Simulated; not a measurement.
# C₄H₁₂SSiZn: single points with varied inputs

Aim: run C₄H₁₂SSiZn under a spread of inputs, and see what each costs and gives.

The runs use an electronic-structure code, Gaussian basis; the settings change from run to run.

## (1) The relaxed structure

The geometry comes from an earlier relaxation with PBE0-D4 in a triple-zeta def2 set; it is a stationary point, not always the lowest conformer.

SMILES `[CH3][Zn][S][Si](C)(C)C`, 19 atoms, charge 0, spin multiplicity 1.

Atoms are counted from 1 here; the program's logs count them from 0.

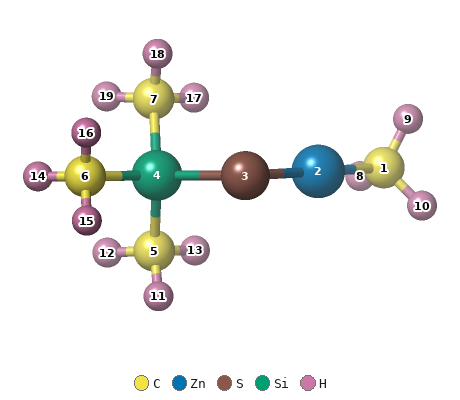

The geometry (carbon yellow, zinc blue, sulfur brown, silicon teal, hydrogen pink); atoms are numbered from 1 in the order of the file.

## (2) PBE0-DH/cc-pVTZ-DK

This run has coordinates scaled by 1.25, a grid of angular degree 23, a point charge of 1.00 e beside it, high accuracy, the search for lower states set to full.

in.yaml reads:

```yaml
crystal:
  periodic: [false, false, false]
  atoms:
    - {symbol: C, position_ang: [4.489435, 0.757073, 1.590031]}
    - {symbol: Zn, position_ang: [2.437413, -0.522544, 1.592348]}
    - {symbol: S, position_ang: [0.146060, -1.967139, 1.605943]}
    - {symbol: Si, position_ang: [-1.228886, -0.523932, -0.188673]}
    - {symbol: C, position_ang: [-0.160751, -0.561013, -2.272683]}
    - {symbol: C, position_ang: [-3.334642, -1.521788, -0.346963]}
    - {symbol: C, position_ang: [-1.441383, 1.697827, 0.522973]}
    - {symbol: H, position_ang: [4.490700, 1.652436, 0.559147]}
    - {symbol: H, position_ang: [4.629019, 1.448984, 2.758256]}
    - {symbol: H, position_ang: [5.569889, -0.064139, 1.443338]}
    - {symbol: H, position_ang: [0.033514, -1.844809, -2.694963]}
    - {symbol: H, position_ang: [-0.912063, 0.090494, -3.212103]}
    - {symbol: H, position_ang: [1.060409, 0.052208, -2.222245]}
    - {symbol: H, position_ang: [-4.115834, -0.855302, -1.250012]}
    - {symbol: H, position_ang: [-3.227637, -2.821239, -0.752550]}
    - {symbol: H, position_ang: [-3.971437, -1.507951, 0.860818]}
    - {symbol: H, position_ang: [-0.228051, 2.325905, 0.583561]}
    - {symbol: H, position_ang: [-2.005967, 1.757465, 1.764708]}
    - {symbol: H, position_ang: [-2.229812, 2.407464, -0.340918]}
basis:
  gaussian: {orbitals: cc-pVTZ-DK, final_grid: {core_spheres: 8, valence_spheres: 7, degree: 23}, point_charges: [{charge: 1.00, position_ang: [10.353, 0.655, 0.606]}]}
hamiltonian: {xc: {name: PBE0-DH}}
accuracy: high
scf: {lower_state_search: full}
output: {forces: true}
```

Started as:

```sh
> dft run in.yaml --threads 2 --pin off --events-out ev --progress --plain --max-ram 22528MiB --backend cuda --devices 0, --max-vram 18GiB
```

The program printed, cut to the lines that bear on the results:

```text
Functional definition: PBE0-DH
  name "PBE0-DH"
  cite "Brémond & Adamo, J. Chem. Phys. 135, 024106 (2011) doi:10.1063/1.3604569"
  cite "Perdew, Burke & Ernzerhof, Phys. Rev. Lett. 77, 3865 (1996) doi:10.1103/PhysRevLett.77.3865"
[...]
7657 factors; integrals over basis functions are off by at most 2.9e-7 eV
[...]
mean field -71933.56496277 eV, -2643.5097540603 hartree, gradient 1.5e-8 eV, S^2 0.000000; 2 other end points of the search recorded, 0 dependent functions left out
19 core orbitals not correlated, not the lowest: weight in the atoms' cores, before any rotation towards them, 1.000 or more for the frozen orbitals, at most 0.000 for the correlated occupied ones
reference -71933.56496788 eV, -2643.5097542481 hartree; 29, 29 occupied and 376, 376 virtual orbitals, 7657 factors
second order -65.19270434 eV of doubles, -0.00000000 eV of singles
[...]
Total energy: -71941.71405593 eV, -2643.8092277101 hartree
Relativity: scalar
Atom 0 at     4.489435     0.757073     1.590031 Å, force     1.742140     1.177963    -0.015958 eV/Å
Atom 1 at     2.437413    -0.522544     1.592348 Å, force    -0.077660     0.087539    -0.073188 eV/Å
Atom 2 at     0.146060    -1.967139     1.605943 Å, force     0.731570     2.956279    -1.970490 eV/Å
Atom 3 at    -1.228886    -0.523932    -0.188673 Å, force    -0.388729     0.230725    -0.335375 eV/Å
Atom 4 at    -0.160751    -0.561013    -2.272683 Å, force     0.820443    -0.087235    -1.600985 eV/Å
Atom 5 at    -3.334642    -1.521788    -0.346963 Å, force    -1.601691    -0.826764    -0.073775 eV/Å
Atom 6 at    -1.441383     1.697827     0.522973 Å, force    -0.187451     1.701697     0.590129 eV/Å
Atom 7 at     4.490700     1.652436     0.559147 Å, force     0.027034    -3.047173     3.526146 eV/Å
Atom 8 at     4.629019     1.448984     2.758256 Å, force    -0.438194    -2.367254    -4.015849 eV/Å
Atom 9 at     5.569889    -0.064139     1.443338 Å, force    -3.608750     2.765747     0.501262 eV/Å
Atom 10 at     0.033514    -1.844809    -2.694963 Å, force    -0.710675     4.423122     1.534065 eV/Å
Atom 11 at    -0.912063     0.090494    -3.212103 Å, force     2.526646    -2.225277     3.295964 eV/Å
Atom 12 at     1.060409     0.052208    -2.222245 Å, force    -4.191052    -2.073198    -0.089892 eV/Å
Atom 13 at    -4.115834    -0.855302    -1.250012 Å, force     2.790588    -2.221504     3.096509 eV/Å
Atom 14 at    -3.227637    -2.821239    -0.752550 Å, force    -0.258375     4.530263     1.402903 eV/Å
Atom 15 at    -3.971437    -1.507951     0.860818 Å, force     2.307403     0.009319    -4.154785 eV/Å
Atom 16 at    -0.228051     2.325905     0.583561 Å, force    -4.111992    -2.222533    -0.238452 eV/Å
Atom 17 at    -2.005967     1.757465     1.764708 Å, force     1.956648    -0.296493    -4.308726 eV/Å
Atom 18 at    -2.229812     2.407464    -0.340918 Å, force     2.703796    -2.520473     2.922708 eV/Å
Dipole moment:    -0.345804     0.258930    -0.232335 e Å
```

It took 32 s on 1 × H100 (card shared with other runs) with 2 threads of AMD EPYC 7R13, shared host; peak host memory 6.5 GiB.

Largest force 4.753 eV/Å, dipole 2.36 D.

## (3) PBE/def2-TZVPD

Options: D3(BJ) with three-body dispersion.

in.yaml reads:

```yaml
crystal:
  periodic: [false, false, false]
  atoms:
    - {symbol: C, position_ang: [3.591548, 0.605658, 1.272025]}
    - {symbol: Zn, position_ang: [1.949930, -0.418035, 1.273878]}
    - {symbol: S, position_ang: [0.116848, -1.573711, 1.284754]}
    - {symbol: Si, position_ang: [-0.983109, -0.419146, -0.150938]}
    - {symbol: C, position_ang: [-0.128601, -0.448811, -1.818147]}
    - {symbol: C, position_ang: [-2.667714, -1.217431, -0.277571]}
    - {symbol: C, position_ang: [-1.153107, 1.358262, 0.418378]}
    - {symbol: H, position_ang: [3.592560, 1.321949, 0.447317]}
    - {symbol: H, position_ang: [3.703215, 1.159187, 2.206605]}
    - {symbol: H, position_ang: [4.455911, -0.051311, 1.154670]}
    - {symbol: H, position_ang: [0.026811, -1.475848, -2.155971]}
    - {symbol: H, position_ang: [-0.729650, 0.072396, -2.569682]}
    - {symbol: H, position_ang: [0.848327, 0.041766, -1.777796]}
    - {symbol: H, position_ang: [-3.292667, -0.684241, -1.000010]}
    - {symbol: H, position_ang: [-2.582109, -2.256991, -0.602040]}
    - {symbol: H, position_ang: [-3.177150, -1.206361, 0.688655]}
    - {symbol: H, position_ang: [-0.182441, 1.860724, 0.466849]}
    - {symbol: H, position_ang: [-1.604773, 1.405972, 1.411767]}
    - {symbol: H, position_ang: [-1.783850, 1.925972, -0.272735]}
basis:
  gaussian: {orbitals: def2-TZVPD}
hamiltonian: {xc: {name: PBE}, dispersion: d3bjatm}
output: {forces: true}
```

The command is unchanged.

The program printed, cut to the lines that bear on the results:

```text
Functional definition: PBE
  name "PBE"
  cite "Perdew, Burke & Ernzerhof, Phys. Rev. Lett. 77, 3865 (1996) doi:10.1103/PhysRevLett.77.3865"
  parent pbe
[...]
2340 factors; their error is unknown
[...]
mean field -71459.74982879 eV, -2626.0973690498 hartree, gradient 1.9e-5 eV, S^2 0.000000; 0 other end points of the search recorded, 0 dependent functions left out
[...]
reference -71459.74990670 eV, -2626.0973719131 hartree; 48, 48 occupied and 348, 348 virtual orbitals, 2340 factors
Total energy: -71460.27269550 eV, -2626.1165840471 hartree
Atom 0 at     3.591548     0.605658     1.272025 Å, force    -0.099146    -0.071672     0.009974 eV/Å
Atom 1 at     1.949930    -0.418035     1.273878 Å, force     0.002009     0.019993    -0.015484 eV/Å
Atom 2 at     0.116848    -1.573711     1.284754 Å, force     0.051695    -0.202778     0.183838 eV/Å
[...]
Atom 9 at     4.455911    -0.051311     1.154670 Å, force     0.171813    -0.153196    -0.026570 eV/Å
Atom 10 at     0.026811    -1.475848    -2.155971 Å, force     0.035372    -0.216614    -0.074344 eV/Å
Atom 11 at    -0.729650     0.072396    -2.569682 Å, force    -0.128396     0.109304    -0.164013 eV/Å
Atom 12 at     0.848327     0.041766    -1.777796 Å, force     0.202177     0.098148     0.014215 eV/Å
Atom 13 at    -3.292667    -0.684241    -1.000010 Å, force    -0.127792     0.113660    -0.151326 eV/Å
Atom 14 at    -2.582109    -2.256991    -0.602040 Å, force     0.013540    -0.221015    -0.069511 eV/Å
Atom 15 at    -3.177150    -1.206361     0.688655 Å, force    -0.111924     0.000763     0.203128 eV/Å
Atom 16 at    -0.182441     1.860724     0.466849 Å, force     0.202017     0.097164     0.012714 eV/Å
Atom 17 at    -1.604773     1.405972     1.411767 Å, force    -0.094305     0.013491     0.210636 eV/Å
Atom 18 at    -1.783850     1.925972    -0.272735 Å, force    -0.137188     0.123716    -0.145622 eV/Å
Dipole moment:     0.084467     0.275070    -0.171981 e Å
```

It took 3.3 s on 1 × H100 (card shared with other runs) with 2 threads of AMD EPYC 7R13, shared host; peak host memory 0.94 GiB.

Largest force 0.279 eV/Å, dipole 1.61 D.

## (4) wB97/ANO-RCC-VTZP

Options: density fitting with def2-universal-jkfit.

in.yaml, as its differences from that of step 3:

```diff
@@ -23,4 +23,4 @@
 basis:
-  gaussian: {orbitals: def2-TZVPD}
-hamiltonian: {xc: {name: PBE}, dispersion: d3bjatm}
+  gaussian: {orbitals: ANO-RCC-VTZP, fitting: {mean_field: def2-universal-jkfit}}
+hamiltonian: {xc: {name: wB97}}
 output: {forces: true}
```

Same command.

The program printed, cut to the lines that bear on the results:

```text
Functional definition: wB97
  name "wB97"
  cite "Chai & Head-Gordon, J. Chem. Phys. 128, 084106 (2008) doi:10.1063/1.2834918"
  cite "Becke, J. Chem. Phys. 107, 8554 (1997) doi:10.1063/1.475007"
[...]
  # The coefficients of nought are those of the uniform gas.
[...]
      + integral(e_c_pw_opposite_spin*poly(b97_u_opposite, 1, cos1, cos2, cos3, cos4))
1036 factors; integrals over basis functions are off by at most 5.0e-1 eV
1036 factors; integrals over basis functions are off by at most 7.6e-4 eV
[...]
mean field -71984.50389454 eV, -2645.3817252753 hartree, gradient 6.0e-5 eV, S^2 0.000000; 0 other end points of the search recorded, 0 dependent functions left out
[...]
reference -71984.50387294 eV, -2645.3817244814 hartree; 48, 48 occupied and 367, 367 virtual orbitals, 1036 factors
Total energy: -71984.50387294 eV, -2645.3817244814 hartree
Relativity: scalar
[...]
Atom 9 at     4.455911    -0.051311     1.154670 Å, force    -0.008949     0.015155     0.001912 eV/Å
Atom 10 at     0.026811    -1.475848    -2.155971 Å, force    -0.001276     0.009867    -0.004884 eV/Å
Atom 11 at    -0.729650     0.072396    -2.569682 Å, force     0.015305    -0.010015     0.010163 eV/Å
Atom 12 at     0.848327     0.041766    -1.777796 Å, force     0.003737    -0.000294    -0.005902 eV/Å
Atom 13 at    -3.292667    -0.684241    -1.000010 Å, force    -0.000360    -0.014727     0.012203 eV/Å
Atom 14 at    -2.582109    -2.256991    -0.602040 Å, force    -0.006926     0.008410     0.003656 eV/Å
Atom 15 at    -3.177150    -1.206361     0.688655 Å, force    -0.000322    -0.003723    -0.011014 eV/Å
Atom 16 at    -0.182441     1.860724     0.466849 Å, force     0.000706     0.006133     0.002646 eV/Å
Atom 17 at    -1.604773     1.405972     1.411767 Å, force     0.000341     0.006942    -0.008640 eV/Å
Atom 18 at    -1.783850     1.925972    -0.272735 Å, force     0.013228    -0.006041     0.015936 eV/Å
Dipole moment:     0.102475     0.303451    -0.185517 e Å
```

Run time: 14 s. Hardware: 1 × H100 (card shared with other runs) with 2 threads of AMD EPYC 7R13, shared host; peak host memory 1.6 GiB.

Largest force 0.589 eV/Å, dipole 1.78 D.

## (5) r2SCAN50/def2-SVPD

Options: atoms shaken by 0.15 Å, D4 dispersion, the search for lower states set to off.

in.yaml reads:

```yaml
crystal:
  periodic: [false, false, false]
  atoms:
    - {symbol: C, position_ang: [3.723636, 0.415539, 1.442157]}
    - {symbol: Zn, position_ang: [1.951712, -0.299315, 0.901429]}
    - {symbol: S, position_ang: [0.052273, -1.625384, 1.114072]}
    - {symbol: Si, position_ang: [-1.039404, -0.342554, -0.095037]}
    - {symbol: C, position_ang: [-0.073203, -0.424872, -1.797595]}
    - {symbol: C, position_ang: [-2.753245, -1.256193, -0.267495]}
    - {symbol: C, position_ang: [-1.201893, 1.224013, 0.376567]}
    - {symbol: H, position_ang: [3.717215, 1.411460, 0.458028]}
    - {symbol: H, position_ang: [3.622024, 1.292899, 2.152037]}
    - {symbol: H, position_ang: [4.537098, 0.032023, 1.363724]}
    - {symbol: H, position_ang: [-0.253767, -1.652576, -2.239046]}
    - {symbol: H, position_ang: [-0.772722, 0.054538, -2.542739]}
    - {symbol: H, position_ang: [1.063276, -0.140394, -1.696411]}
    - {symbol: H, position_ang: [-3.158817, -0.588791, -1.113834]}
    - {symbol: H, position_ang: [-2.718861, -2.264904, -0.591003]}
    - {symbol: H, position_ang: [-3.358762, -1.188665, 0.847346]}
    - {symbol: H, position_ang: [-0.374749, 1.816217, 0.532106]}
    - {symbol: H, position_ang: [-1.410029, 1.202661, 1.540074]}
    - {symbol: H, position_ang: [-2.085171, 1.867947, -0.399927]}
basis:
  gaussian: {orbitals: def2-SVPD}
hamiltonian: {xc: {name: r2SCAN50}, dispersion: d4}
scf: {lower_state_search: off}
```

Started as:

```sh
> dft run in.yaml --threads 2 --pin off --events-out ev --progress --plain --max-ram 22528MiB --backend cpu
```

The program printed, cut to the lines that bear on the results:

```text
Functional definition: r2SCAN50
  name "r2SCAN50"
  cite "Bursch, Neugebauer, Ehlert & Grimme, J. Chem. Phys. 156, 134105 (2022) doi:10.1063/5.0086040"
  cite "Furness, Kaplan, Ning, Perdew & Sun, J. Phys. Chem. Lett. 11, 8208 (2020) doi:10.1021/acs.jpclett.0c02405"
  cite "Furness, Kaplan, Ning, Perdew & Sun, J. Phys. Chem. Lett. 11, 9248 (2020) doi:10.1021/acs.jpclett.0c03077"
  parent r2scan
[...]
2566 factors; their error is unknown
[...]
mean field -71451.09544103 eV, -2625.7793261658 hartree, gradient 3.2e-6 eV, S^2 0.000000; 0 other end points of the search recorded, 0 dependent functions left out
reference -71451.09545582 eV, -2625.7793267095 hartree; 48, 48 occupied and 213, 213 virtual orbitals, 2566 factors
Total energy: -71451.28640094 eV, -2625.7863438133 hartree
Checks for a lower state left out: stability, starts, cluster_reference, orbital_swaps, neighbouring_geometries, increment
```

It took 11 s on 2 threads of AMD EPYC 7R13, shared host; peak memory 1.1 GiB.

## (6) CAM-B3LYP/aug-cc-pVDZ

in.yaml reads:

```yaml
crystal:
  periodic: [false, false, false]
  atoms:
    - {symbol: C, position_ang: [3.591548, 0.605658, 1.272025]}
    - {symbol: Zn, position_ang: [1.949930, -0.418035, 1.273878]}
    - {symbol: S, position_ang: [0.116848, -1.573711, 1.284754]}
    - {symbol: Si, position_ang: [-0.983109, -0.419146, -0.150938]}
    - {symbol: C, position_ang: [-0.128601, -0.448811, -1.818147]}
    - {symbol: C, position_ang: [-2.667714, -1.217431, -0.277571]}
    - {symbol: C, position_ang: [-1.153107, 1.358262, 0.418378]}
    - {symbol: H, position_ang: [3.592560, 1.321949, 0.447317]}
    - {symbol: H, position_ang: [3.703215, 1.159187, 2.206605]}
    - {symbol: H, position_ang: [4.455911, -0.051311, 1.154670]}
    - {symbol: H, position_ang: [0.026811, -1.475848, -2.155971]}
    - {symbol: H, position_ang: [-0.729650, 0.072396, -2.569682]}
    - {symbol: H, position_ang: [0.848327, 0.041766, -1.777796]}
    - {symbol: H, position_ang: [-3.292667, -0.684241, -1.000010]}
    - {symbol: H, position_ang: [-2.582109, -2.256991, -0.602040]}
    - {symbol: H, position_ang: [-3.177150, -1.206361, 0.688655]}
    - {symbol: H, position_ang: [-0.182441, 1.860724, 0.466849]}
    - {symbol: H, position_ang: [-1.604773, 1.405972, 1.411767]}
    - {symbol: H, position_ang: [-1.783850, 1.925972, -0.272735]}
basis:
  gaussian: {orbitals: aug-cc-pVDZ}
hamiltonian: {xc: {name: CAM-B3LYP}}
```

Started as:

```sh
> dft run in.yaml --threads 2 --pin off --events-out ev --progress --plain --max-ram 22528MiB --backend cuda --devices 0, --max-vram 18GiB
```

The program printed, cut to the lines that bear on the results:

```text
Functional definition: CAM-B3LYP
  name "CAM-B3LYP"
  cite "Yanai, Tew & Handy, Chem. Phys. Lett. 393, 51 (2004) doi:10.1016/j.cplett.2004.06.011"
  cite "Iikura, Tsuneda, Yanai & Hirao, J. Chem. Phys. 115, 3540 (2001) doi:10.1063/1.1383587"
  cite "Becke, Phys. Rev. A 38, 3098 (1988) doi:10.1103/PhysRevA.38.3098"
  cite "Lee, Yang & Parr, Phys. Rev. B 37, 785 (1988) doi:10.1103/PhysRevB.37.785"
  cite "Vosko, Wilk & Nusair, Can. J. Phys. 58, 1200 (1980) doi:10.1139/p80-159"
[...]
  # Exact exchange under (alpha + beta erf(omega r))/r, Becke's under what is left of 1/r.
[...]
3073 factors; their error is unknown
1283 factors; integrals over basis functions are off by at most 1.1e-5 eV
[...]
mean field -71481.83360218 eV, -2626.9089327530 hartree, gradient 3.8e-5 eV, S^2 0.000000; 0 other end points of the search recorded, 0 dependent functions left out
reference -71481.83385580 eV, -2626.9089420736 hartree; 48, 48 occupied and 265, 265 virtual orbitals, 3073 factors
Total energy: -71481.83385580 eV, -2626.9089420736 hartree
```

It took 4 s on 1 × H100 (card shared with other runs) with 2 threads of AMD EPYC 7R13, shared host; peak host memory 0.98 GiB.

## (7) wPBEh/def2-SVPD

Set apart from the defaults: high accuracy.

in.yaml, as its differences from that of step 6:

```diff
@@ -23,3 +23,5 @@
 basis:
-  gaussian: {orbitals: aug-cc-pVDZ}
-hamiltonian: {xc: {name: CAM-B3LYP}}
+  gaussian: {orbitals: def2-SVPD}
+hamiltonian: {xc: {name: wPBEh}}
+accuracy: high
+output: {forces: true}
```

Started as:

```sh
> dft run in.yaml --threads 2 --pin off --events-out ev --progress --plain --max-ram 22528MiB --backend cpu
```

The program printed, cut to the lines that bear on the results:

```text
Functional definition: wPBEh
  name "wPBEh"
  cite "Heyd, Scuseria & Ernzerhof, J. Chem. Phys. 118, 8207 (2003) doi:10.1063/1.1564060"
  cite "Krukau, Vydrov, Izmaylov & Scuseria, J. Chem. Phys. 125, 224106 (2006) doi:10.1063/1.2404663"
  cite "Heyd & Scuseria, J. Chem. Phys. 120, 7274 (2004) doi:10.1063/1.1668634"
  cite "Ernzerhof & Perdew, J. Chem. Phys. 109, 3313 (1998) doi:10.1063/1.476928"
  cite "Perdew, Burke & Ernzerhof, Phys. Rev. Lett. 77, 3865 (1996) doi:10.1103/PhysRevLett.77.3865"
  parent pbe
[...]
5159 factors; integrals over basis functions are off by at most 1.4e-8 eV
209 factors; integrals over basis functions are off by at most 1.0e-9 eV
[...]
mean field -71446.60705707 eV, -2625.6143810977 hartree, gradient 2.5e-8 eV, S^2 0.000000; 0 other end points of the search recorded, 0 dependent functions left out
[...]
Atom 9 at     4.455911    -0.051311     1.154670 Å, force     0.236171    -0.129626    -0.029845 eV/Å
Atom 10 at     0.026811    -1.475848    -2.155971 Å, force     0.039159    -0.232638    -0.086055 eV/Å
Atom 11 at    -0.729650     0.072396    -2.569682 Å, force    -0.127339     0.111312    -0.161759 eV/Å
Atom 12 at     0.848327     0.041766    -1.777796 Å, force     0.214860     0.107912    -0.004572 eV/Å
Atom 13 at    -3.292667    -0.684241    -1.000010 Å, force    -0.133686     0.115190    -0.155438 eV/Å
Atom 14 at    -2.582109    -2.256991    -0.602040 Å, force     0.015680    -0.235632    -0.070806 eV/Å
Atom 15 at    -3.177150    -1.206361     0.688655 Å, force    -0.117791    -0.001705     0.216940 eV/Å
Atom 16 at    -0.182441     1.860724     0.466849 Å, force     0.207274     0.120984     0.011807 eV/Å
Atom 17 at    -1.604773     1.405972     1.411767 Å, force    -0.103232     0.020481     0.228444 eV/Å
Atom 18 at    -1.783850     1.925972    -0.272735 Å, force    -0.134222     0.122365    -0.146092 eV/Å
Dipole moment:     0.082754     0.293841    -0.187462 e Å
```

Run time: 53 s. Hardware: 2 threads of AMD EPYC 7R13, shared host; peak memory 2.7 GiB.

Largest force 0.361 eV/Å, dipole 1.72 D.

## (8) SVWN5/cc-pVTZ

Options: atoms shaken by 0.15 Å, the search for lower states set to full.

in.yaml reads:

```yaml
crystal:
  periodic: [false, false, false]
  atoms:
    - {symbol: C, position_ang: [3.591678, 0.728644, 1.345268]}
    - {symbol: Zn, position_ang: [1.959381, -0.153107, 1.029190]}
    - {symbol: S, position_ang: [0.145721, -1.580201, 1.220994]}
    - {symbol: Si, position_ang: [-0.818153, -0.307350, -0.223471]}
    - {symbol: C, position_ang: [-0.240321, -0.468345, -1.968149]}
    - {symbol: C, position_ang: [-2.561320, -1.340852, -0.359696]}
    - {symbol: C, position_ang: [-0.960879, 1.226423, 0.442079]}
    - {symbol: H, position_ang: [3.675137, 1.303627, 0.497997]}
    - {symbol: H, position_ang: [3.853924, 0.965802, 2.026066]}
    - {symbol: H, position_ang: [4.243634, -0.105565, 1.139567]}
    - {symbol: H, position_ang: [0.150707, -1.503825, -2.183184]}
    - {symbol: H, position_ang: [-0.947409, 0.346003, -2.544556]}
    - {symbol: H, position_ang: [1.054486, 0.038327, -1.747672]}
    - {symbol: H, position_ang: [-3.265924, -0.582069, -1.087404]}
    - {symbol: H, position_ang: [-2.698926, -2.469431, -0.862655]}
    - {symbol: H, position_ang: [-3.023913, -1.448808, 0.329974]}
    - {symbol: H, position_ang: [-0.158935, 2.024280, 0.241917]}
    - {symbol: H, position_ang: [-1.589605, 1.562571, 1.541122]}
    - {symbol: H, position_ang: [-1.748544, 1.871634, -0.061501]}
basis:
  gaussian: {orbitals: cc-pVTZ}
hamiltonian: {xc: {name: SVWN5}}
scf: {lower_state_search: full}
```

Started as:

```sh
> dft run in.yaml --threads 2 --pin off --events-out ev --progress --plain --max-ram 22528MiB --backend cuda --devices 0, --max-vram 18GiB
```

The program printed:

```text
Functional definition: SVWN5
  name "SVWN5"
  cite "Dirac, Proc. Camb. Phil. Soc. 26, 376 (1930) doi:10.1017/S0305004100016108"
  cite "Slater, Phys. Rev. 81, 385 (1951) doi:10.1103/PhysRev.81.385"
  cite "Vosko, Wilk & Nusair, Can. J. Phys. 58, 1200 (1980) doi:10.1139/p80-159"
  exchange = slater_x
  correlation = vwn5_c
2429 factors; their error is unknown
mean field evaluation 1: about -71239.9451 eV, gradient 1.5e2 eV
mean field evaluation 2: about -71080.4744 eV, gradient 2.9e2 eV
mean field evaluation 4: about -71283.0262 eV, gradient 3.8e1 eV
mean field evaluation 8: about -71285.2263 eV, gradient 4.5e-1 eV
mean field evaluation 16: about -71285.1546 eV, gradient 1.7e-2 eV
mean field evaluation 32: about -71285.1699 eV, gradient 6.3e0 eV
mean field evaluation 64: about -71285.1546 eV, gradient 1.0e-2 eV
mean field -71285.15464048 eV, -2619.6811142243 hartree, gradient 7.9e-5 eV, S^2 0.000000; 2 other end points of the search recorded, 0 dependent functions left out
reference -71285.15469812 eV, -2619.6811163427 hartree; 48, 48 occupied and 376, 376 virtual orbitals, 2429 factors
Total energy: -71285.15469812 eV, -2619.6811163427 hartree
```

It took 5 s on 1 × H100 (card shared with other runs) with 2 threads of AMD EPYC 7R13, shared host; peak host memory 0.96 GiB.

(Continued in part 2 of 2.)
